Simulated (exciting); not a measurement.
# Sr2NCl: the Cl L₂,₃ edge from the Bethe–Salpeter equation, part 2 of 2

Aim: the Cl L₂,₃ absorption edge of Sr2NCl with the electron–hole interaction treated explicitly, and what each term of the kernel does.

exciting sodium; X-ray absorption, core-level Bethe-Salpeter equation, exchange and statically screened direct term, Tamm-Dancoff, all-electron LAPW+lo LDA.

So far. Step 5 (Independent particles): Maxima (height): 4.2 eV (0.28), 11.9 eV (0.82), 13.4 eV (0.94) and 14.8 eV (0.91). The spectrum differs from the singlet run by 50 % r.m.s. Moving the earlier curve by +4.3 eV leaves 23 %. The highest maximum lies at 13.4 eV (0.94), against 9.4 eV (1.00). Step 6 (Exchange alone): Maxima (height): 4.2 eV (0.27), 11.9 eV (0.77), 13.5 eV (0.91) and 14.9 eV (0.90). Against the independent-particle run the r.m.s. difference is 4 %.

**9. Coarser mesh**

Changed against the first singlet run: k mesh from 3×3×3 to 2×2×2.

File input.xml:

```
<input>
  <title>Sr2NCl</title>
  <structure speciespath="." autormt="false" epslat="1.0e-5">
    <crystal>
      <basevect>3.6741945034 2.1212971856 13.1636432091</basevect>
      <basevect>-3.6741945034 2.1212971856 13.1636432091</basevect>
      <basevect>0.0000000000 -4.2425943713 13.1636432091</basevect>
    </crystal>
    <species speciesfile="Sr.xml" rmt="2.464">
      <atom coord="0.7692000000 0.7692000000 0.7692000000"/>
      <atom coord="0.2308000000 0.2308000000 0.2308000000"/>
    </species>
    <species speciesfile="Cl.xml" rmt="2.300">
      <atom coord="0.0000000000 0.0000000000 0.0000000000"/>
    </species>
    <species speciesfile="N.xml" rmt="2.300">
      <atom coord="0.5000000000 0.5000000000 0.5000000000"/>
    </species>
  </structure>
  <groundstate do="skip" xctype="LDA_PW" ngridk="3 3 3" rgkmax="7" gmaxvr="14" nempty="8" swidth="0.001" maxscl="100" epsengy="1e-5"/>
  <xs xstype="BSE" ngridk="2 2 2" ngridq="2 2 2" vkloff="0.097 0.273 0.493" rgkmax="7" nempty="46" gqmax="3" lmaxapwwf="5" lmaxemat="3" broad="0.01654" tevout="true">
    <energywindow intv="6.441 8.120" points="456"/>
    <screening screentype="full" nempty="71"/>
    <BSE xas="true" xasspecies="2" xasatom="1" xasedge="L23" bsetype="singlet" nstlxas="1 42"/>
    <qpointset>
      <qpoint>0 0 0</qpoint>
    </qpointset>
    <plan>
      <doonly task="xsgeneigvec"/>
      <doonly task="writepmatxs"/>
      <doonly task="scrgeneigvec"/>
      <doonly task="scrwritepmat"/>
      <doonly task="screen"/>
      <doonly task="scrcoulint"/>
    </plan>
  </xs>
</input>
```

File input.xml for the exchange start (cutoff and plan only):

```
  gqmax="2.5"
  <plan>
    <doonly task="exccoulint"/>
  </plan>
```

File input.xml for the last start (plan only):

```
  <plan>
    <doonly task="bse"/>
  </plan>
```

On the command line:

```console
> OMP_NUM_THREADS=1 mpirun -n 4 exciting
> OMP_NUM_THREADS=1 mpirun -n 4 exciting
> OMP_NUM_THREADS=4 exciting
```

Numbers of over 12 decimals in the logs are rounded to 6 here.

What it wrote:

```text
| EXCITING SODIUM started for task xsgeneigvec ( 301)                          =
One-shot GS runs for BSE calculations
One-shot GS runs for k+qmt/2 grids
Info(xsgeneigvec): Generating eigenvectors for Q-point      1
Info(xsgeneigvec): Generation of eigenvectors finished
| EXCITING SODIUM started for task writepmatxs ( 320)                          =
Info(writepmatxs): Momentum matrix elements finished
| EXCITING SODIUM started for task scrgeneigvec ( 401)                         =
One-shot GS runs for BSE calculations
One-shot GS runs for k+qmt/2 grids
[...]
Info(setup_bse_block): Setting up RR part of hamiltonian
Info(setup_bse_block): Singlet spin state
Info(bse): Diagonalizing RR Hamiltonian (TDA)
Info(bse): Invoking Lapack routine ZHEEVR
      2016 eigen solutions found in the interval:
         i1=       1 i2=    2016
Info(bse): Writing excition energies and oscillator strengths to text file.
Info(makespectrum_dist): Making spectrum using formula for coupling with time reversed AR basis.
Info(makespectrum_dist): Using formalism for vanishing momentum transfer.
Info(writederived): Writing quantities derived from the macroscopic dielectric function.
Info(bselauncher): Spectrum finished for iqmt=  1
Info(bselauncher): All done for BSE type singlet
```

Wall time 5.2 min (4 MPI ranks of Arm Neoverse V2, shared host).

These settings are cheaper. Against the singlet run the r.m.s. difference is 6 %. The highest maximum lies at 9.1 eV (1.01), against 9.4 eV (1.00). The first bright state moves from -0.69 to -0.65 eV. The lowest bare transition of this run lies at 0.30 eV, against 0.01. A coarse mesh samples few band energies, and it inflates the long-range part of the attraction.

```
E (eV)  first run  this run
  -4.0       0.02      0.02
  -3.0       0.03      0.03
  -2.0       0.06      0.05
  -1.0       0.19      0.17
   0.0       0.31      0.28
   1.0       0.52      0.51
   2.0       0.56      0.57
   3.0       0.49      0.50
   4.0       0.42      0.43
   5.0       0.47      0.47
   6.0       0.73      0.70
   7.0       0.86      0.88
   8.0       0.81      0.78
   9.0       0.94      1.00
  10.0       0.93      0.87
  11.0       0.89      0.89
  12.0       0.81      0.81
  13.0       0.65      0.74
  14.0       0.62      0.62
  15.0       0.50      0.53
  16.0       0.48      0.49
  17.0       0.48      0.44
  18.0       0.47      0.46
  19.0       0.53      0.55
  20.0       0.59      0.65
```

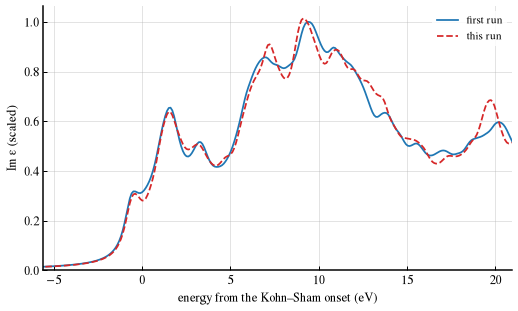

This run beside the first singlet run.

**10. From independent particles to the full kernel**

```csv
level,curve passes 0.15 (eV),highest maximum (eV),its height
IP,1.7,13.4,0.94
RPA,1.9,13.5,0.91
singlet,-1.1,9.4,1.00
```

```
E (eV)    IP   RPA  singlet
  -4.0  0.01  0.01     0.02
  -3.0  0.01  0.01     0.03
  -2.0  0.01  0.01     0.06
  -1.0  0.02  0.02     0.19
   0.0  0.04  0.04     0.31
   1.0  0.09  0.08     0.52
   2.0  0.17  0.16     0.56
   3.0  0.23  0.21     0.49
   4.0  0.28  0.26     0.42
   5.0  0.27  0.26     0.47
   6.0  0.25  0.24     0.73
   7.0  0.25  0.24     0.86
   8.0  0.33  0.30     0.81
   9.0  0.51  0.47     0.94
  10.0  0.60  0.55     0.93
  11.0  0.72  0.67     0.89
  12.0  0.82  0.77     0.81
  13.0  0.88  0.83     0.65
  14.0  0.84  0.83     0.62
  15.0  0.91  0.90     0.50
  16.0  0.76  0.76     0.48
  17.0  0.67  0.68     0.48
  18.0  0.63  0.64     0.47
  19.0  0.61  0.61     0.53
  20.0  0.69  0.69     0.59
```

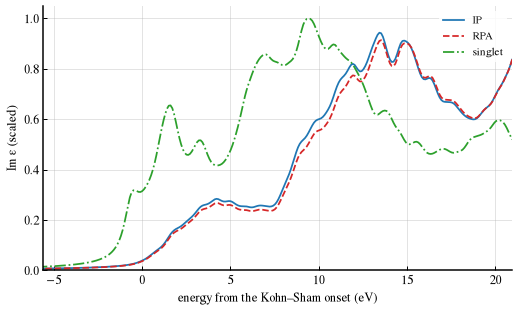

The spectrum at each level.

**11. Outcome**

* absorber and edge: Cl L₂,₃, atom 3
* surroundings: 6 Sr at 3.10 Å (distorted octahedral, site symmetry -3m)
* first bright state: -0.69 eV from the Kohn–Sham onset, on this mesh
* highest maximum: 9.4 eV
* cost of the BSE run: 27 min on 4 MPI ranks of Arm Neoverse V2, shared host; the last task ran on as many threads

What this shows: Is a core exciton bound? Yes on this mesh: the first bright state (over 5 % of the brightest) lies at -0.69 eV from the Kohn–Sham onset. Changing the half width (eV) from 0.45 to 0.11 alters the spectrum by 14 % r.m.s. Exchange alone changes the independent-particle spectrum by 4 % r.m.s. With 27 k points the binding energies are rough, and fine structure above the first lines is partly noise of the mesh. Exchange and the short-range direct term aren't converged in the kernel cutoff. The zero comes from the unshifted 3×3×3 ground-state mesh; it is exact only where the band minimum lies on that mesh. The conduction states carry no spin here, so the exchange coupling to the spinor core hole is only partly held. The Kohn–Sham onset, 187 eV, is no photon energy: the scale needs a rigid shift. Bands and screening come from semilocal DFT, whose small gap overscreens. Vibrations and energy-dependent lifetimes are left out. The structure is a published determination, not relaxed.

[Banner, clock and machine lines of the logs are left out without a mark of their own.]

[Logs are printed without paths, hosts, clocks, repeated set-up lines and the standing remarks that a program may print on its own settings, such as how far it seeks lower states.]

[Hosts, paths, dates, database ids (printed as entryN), source tags and the programs' standing remarks are cut or masked in the printed files.]
